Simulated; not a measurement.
# Single-point calculation, with input and output: GaP

The run: single-point calculation of GaP (P6₃mc, 4 atoms in the cell). Method and program: DFT PBEsol, scalar-relativistic, plane waves, PAW, no spin polarisation.

The structure derives from a Materials Project entry. It belongs to a series of runs on one base structure; here: strain -0.030 along x and y, +0.000 along z, atoms carried along. Figures and captions count atoms from 1; the log counts them from 0 in places.

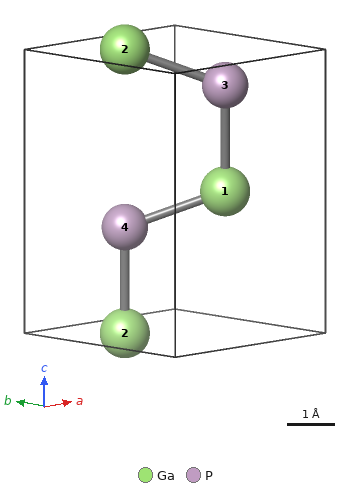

Figure 1. The structure (ball-and-stick view of the cell of the calculation, seen at an oblique angle; atoms are numbered from 1 in the order of the input).

Input file
```yaml
crystal:
  lattice:
    - [3.7264673181, 0.0, 0.0]
    - [-1.863233659, 3.2272153638, 0.0]
    - [0.0, 0.0, 6.33293273]
  atoms:
    - { symbol: Ga, position: [0.6666666667, 0.3333333333, 0.50005449] }
    - { symbol: Ga, position: [0.3333333333, 0.6666666667, 5.449e-05] }
    - { symbol: P, position: [0.6666666667, 0.3333333333, 0.87394551] }
    - { symbol: P, position: [0.3333333333, 0.6666666667, 0.37394551] }
basis:
  ecutwfc: 420
kpoints:
  mp_grid: { grid: [12, 12, 4] }
hamiltonian:
  xc: pbesol
scf:
  occupations: { method: gaussian, width: 0.05 }
output:
  forces: true
  stress: true
  eigenvalues: true
  write_density: true
  write_potential: true
  elf: true
  volumetric_format: npy
```

Launch command:
```bash
dft run input.yaml --threads 1 --pin off --max-ram 2560MiB --backend cpu --events-out ev --progress --plain --runs-dir out
```

Output
```
Engine: dft, x86_64-unknown-linux-gnu
Pseudopotentials: kind: paw
Pseudopotential: Ga, paw, valence charge 13, recommended cutoff 420 eV (normal), Ga.paw
Pseudopotential: P, paw, valence charge 5, recommended cutoff 420 eV (normal), P.paw
Functional definition: PBEsol
  exchange = pbesol_x
  correlation = pbesol_c
Crystal: 4 atoms, lattice volume = 76.161 Å³
Basis set: ecut = 420 eV, 1509 PW (Γ), exchange–correlation on 50×50×90 points (8 copies of the dense FFT grid, shifted against one another)
Bands: 22, of which v1, the nominal top of the filled ones, is band 18 counted from 1 (17 counted from 0)
Symmetry: 12 space group operations
Space group: P63mc (ITA 186), of the structure as read, at distance tolerance 4.2e-5 Å
k-points: 57 of 576 (time reversal used)
Non-local potential: Ga, projectors of the file, l = 0: 2, l = 1: 2, l = 2: 3, l = 3: 1
Non-local potential: P, projectors of the file, l = 0: 2, l = 1: 2, l = 2: 2
PAW form: soft (Blöchl's): semilocal exchange-correlation on the pseudo side does not see the compensation charge
PAW frozen core: Ga, regenerated for the run's functional, and the local potential with it (the file was generated under x = pbe(κ = 0.804, μ = 0.2195149727645171), c = pbe(β = 0.06672455060314922))
PAW frozen core: P, regenerated for the run's functional, and the local potential with it (the file was generated under x = pbe(κ = 0.804, μ = 0.2195149727645171), c = pbe(β = 0.06672455060314922))
PAW one-centre angular grid: Ga, 590 points (default); XC on 64 Gauss nodes
PAW one-centre angular grid: P, 110 points (default); XC on 64 Gauss nodes
Initial density: superposition of atomic densities (neutral atoms: chi_scale 0, normalization atom), corrected by the library's trained network
Initial wavefunctions: pseudopotential atomic-orbital guess
Functional: x = pbesol(κ = 0.804, μ = 0.12345679012345678), c = pbesol(β = 0.046)
SCF iter   1: F=—  HF=-8967.994929 eV  |F-HF|=—  |Δ(HF+E_count)|=         —  Δρ=4.74e-3  dr2=2.42e-2  ethr=1.77e-3  ⟨swp⟩=6.2  Hψ=6355  notcnv=0
preconditioner: auto → Resta (q_TF=auto, 2.408 Å⁻¹)  ε∞=4.3  [insulator: Δε(μ)=1.368 eV  Ē_g=14.047 eV  σ=0.050 eV  W_gap=1.00  n_scr=22 (ndim 8)  ℏωp=25.5 eV  f_vac=0.014  D(μ)=0.00/eV (n_scr^D=0)  ε∞_Penn≈4.3]
SCF iter   2: F=—  HF=-8967.985786 eV  |F-HF|=—  |Δ(HF+E_count)|=   9.14e-3  Δρ=2.14e-3  dr2=4.79e-3  ethr=6.72e-5  ⟨swp⟩=2.1  Hψ=2137  notcnv=0
SCF iter   3: F=—  HF=-8967.984592 eV  |F-HF|=—  |Δ(HF+E_count)|=   1.19e-3  Δρ=4.43e-4  dr2=1.90e-4  ethr=1.33e-5  ⟨swp⟩=2.0  Hψ=1712  notcnv=0
SCF iter   4: F=—  HF=-8967.984672 eV  |F-HF|=—  |Δ(HF+E_count)|=   7.96e-5  Δρ=3.03e-4  dr2=5.72e-5  ethr=5.27e-7  ⟨swp⟩=2.0  Hψ=2288  notcnv=0
SCF iter   5: F=—  HF=-8967.984615 eV  |F-HF|=—  |Δ(HF+E_count)|=   5.67e-5  Δρ=8.37e-5  dr2=5.48e-6  ethr=1.59e-7  ⟨swp⟩=2.0  Hψ=2305  notcnv=0
SCF iter   6: F=—  HF=-8967.984616 eV  |F-HF|=—  |Δ(HF+E_count)|=   1.34e-6  Δρ=2.33e-5  dr2=3.03e-7  ethr=1.52e-8  ⟨swp⟩=2.0  Hψ=1701  notcnv=0
SCF iter   7: F=-8967.984617 eV  HF=-8967.984617 eV  |F-HF|=1.37e-8  |Δ(HF+E_count)|=   4.06e-7  Δρ=3.47e-6  dr2=1.00e-8  ethr=2.78e-10  ⟨swp⟩=11.8  Hψ=9579  notcnv=0
SCF 1 converged in 7 iterations: F = -8967.984617 eV  dr2 = 1.00e-8
  greatest PAW one-centre occupation: 0.994 electrons in one spin orbital (limit 2), on the Ga atom at site 0 (counted from 0), in its partial waves of l = 2
```

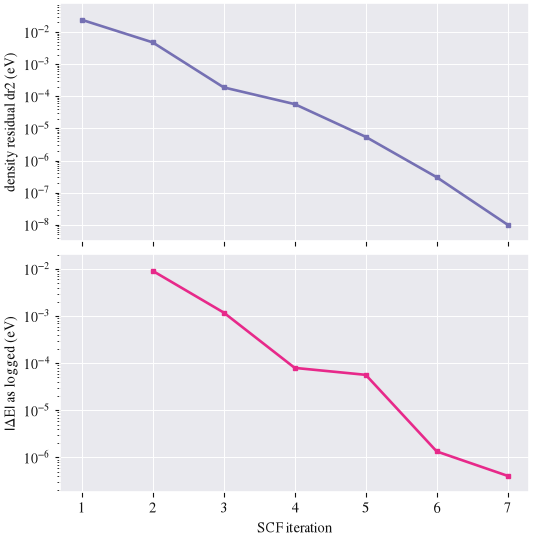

Figure 2. Convergence of the self-consistent field: density residual dr2 and size of the energy change against the SCF iteration. The residual falls at every step.

```
SCF converged after 7 iterations
Free energy (F): -8967.984617 eV
Harris-Foulkes:  -8967.984617 eV  (|F-HF|=1.37e-8)
Internal energy: -8967.984617 eV  (E = F + TS)
E sigma→0 (E₀):  -8967.984617 eV
Fermi energy:    8.647555 eV
--- Per-component energies (eV) ---
  E_band       = -97.876157
  E_kinetic    = 376.240646
  E_local      = -4326.165495  (includes V_loc(G=0)·N_el)
  E_nonlocal   = 920.264908
  E_hartree    = 2004.321524
  E_xc         = -261.432354
  E_vxc        = -240.712613  (∫ρ·V_xc dr)
  E_paw        = -5006.490356  (= ΣΔE_a)
  E_vpaw       = -836.147110  (= ΣTr[D̂ρ^β])
  E_aug_tail   = -0.000234  (compensation charges beyond the density's cutoff)
  E_ewald      = -2676.541402
  E_core_change = 1.818148  (= ΣΔE_core)
  E_smearing   = -0.000000  (= −TS)
  E_closure    = 0.000000  (closes the sum)
  Σ components = -8967.984617   (vs F -8967.984617, Δ=0.00e0)
--- Forces (eV/Å), atoms counted from 1 ---
  atom   1  Ga     0.00000000     0.00000000     0.33249752
  atom   2  Ga    -0.00000000    -0.00000000     0.33249752
  atom   3  P      0.00000000     0.00000000    -0.33249169
  atom   4  P     -0.00000000    -0.00000000    -0.33249169
  max |Σ_I F_I| component: 1.17e-5 eV/Å
--- Stress (GPa, compression-positive) ---
        7.500545      -0.000000      -0.000000
       -0.000000       7.500545       0.000000
       -0.000000       0.000000       0.822068
  P = ⅓ Tr σ = 5.2744 GPa (52.744 kbar)
--- Band table (eV; the first three rows and the last of 57) ---
  k-point 0: bands = ["-6.9826", "-6.8878", "-6.8878", "-6.8842", "-6.8723", "-6.8723", "-6.7791", "-6.7791", "-6.7570", "-6.7570", "-5.2217", "-3.1266", "0.7444", "6.7020", "6.7020", "7.6110", "7.9360", "7.9360", "9.6453", "9.9449", "11.5917", "11.5917"]
  k-point 1: bands = ["-6.9700", "-6.9011", "-6.8860", "-6.8860", "-6.8750", "-6.8750", "-6.7754", "-6.7754", "-6.7598", "-6.7598", "-5.0154", "-3.6226", "1.6252", "5.8903", "6.8481", "6.8481", "7.7076", "7.7076", "9.8329", "11.0245", "11.8009", "11.8009"]
  k-point 2: bands = ["-6.9375", "-6.9375", "-6.8810", "-6.8810", "-6.8810", "-6.8810", "-6.7672", "-6.7672", "-6.7672", "-6.7672", "-4.4330", "-4.4330", "3.5615", "3.5615", "7.2392", "7.2392", "7.2392", "7.2392", "10.3715", "10.3715", "12.3471", "12.3471"]
  k-point 56: bands = ["-7.0093", "-7.0093", "-6.8452", "-6.8452", "-6.8295", "-6.8295", "-6.7741", "-6.7741", "-6.7703", "-6.7703", "-2.0567", "-2.0567", "0.8557", "0.8557", "3.5023", "3.5023", "5.9086", "5.9086", "10.1770", "10.1770", "12.3724", "12.3724"]
```

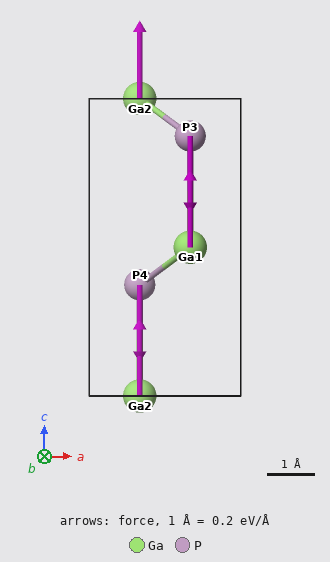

Figure 3. Forces on the atoms as pink arrows (ball-and-stick view of the cell of the calculation, along the b axis; atoms are numbered from 1 in the order of the input). The largest act on Ga1, Ga2 (0.33 eV/Å); P3, P4 (0.33 eV/Å). The geometry is not a stationary point of this energy.

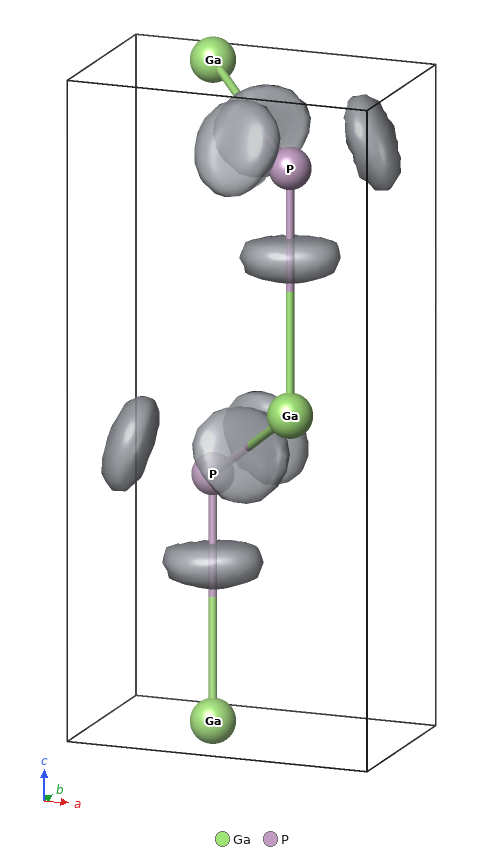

Figure 4. Isosurface of the ELF at 0.85 (grey), seen slightly off an axis. Only the valence region is drawn (cores and ρ < 0.01 e/Å³ removed). Sticks mark near contacts. The outline is the cell set on symmetry axes. The ELF exceeds this value in eight lobes of the valence shell of P pointing towards Ga, counted in one cell of 4 atoms.  Values along the shortest contacts: Ga–P (2.29 Å): the ELF is about 0.75 at the midpoint. Ga–P (2.37 Å): the ELF is about 0.75 at the midpoint. In a PAW calculation such maps are meaningful between the atoms, not at the nuclei.

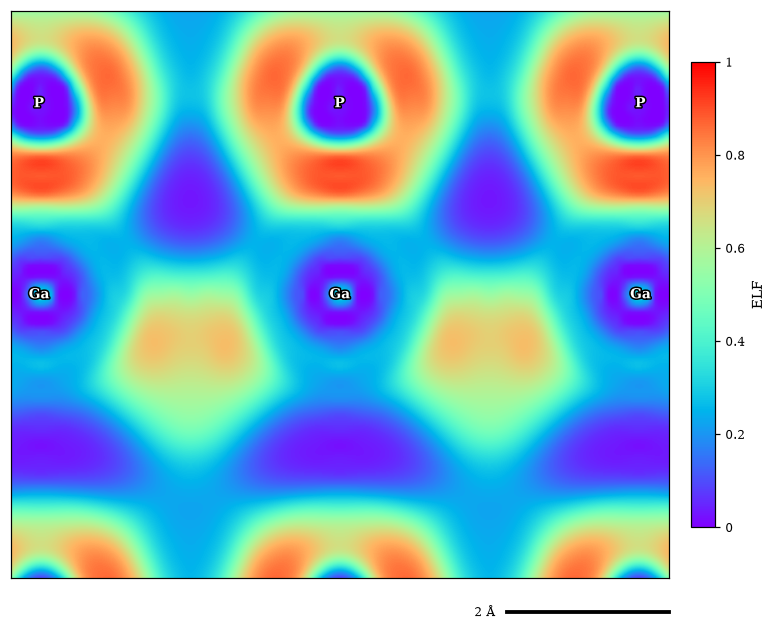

Figure 5. Electron localisation function on the (100) plane of the conventional cell. Atoms in the plane: Ga and P. Ga–P (2.37 Å): the ELF is about 0.75 at the midpoint.

Key numbers

```json
{"quantity": "outcome", "value": "converged"}
{"quantity": "space group (tolerance 0.01 Å)", "value": "P6₃mc (186)"}
{"quantity": "electrons treated", "value": "36"}
{"quantity": "free energy", "value": "−8967.9846 eV"}
{"quantity": "Fermi energy", "value": "8.648 eV"}
{"quantity": "gap on the k-point mesh", "value": "1.43 eV"}
{"quantity": "pressure", "value": "5.27 GPa"}
{"quantity": "largest force (length of the vector)", "value": "0.332 eV/Å"}
{"quantity": "hardware", "value": "1 thread of Intel Xeon @ 2.70GHz, 189 GiB of memory available, shared host"}
{"quantity": "wall time", "value": "17 s"}
{"quantity": "peak memory", "value": "0.38 GiB"}
```
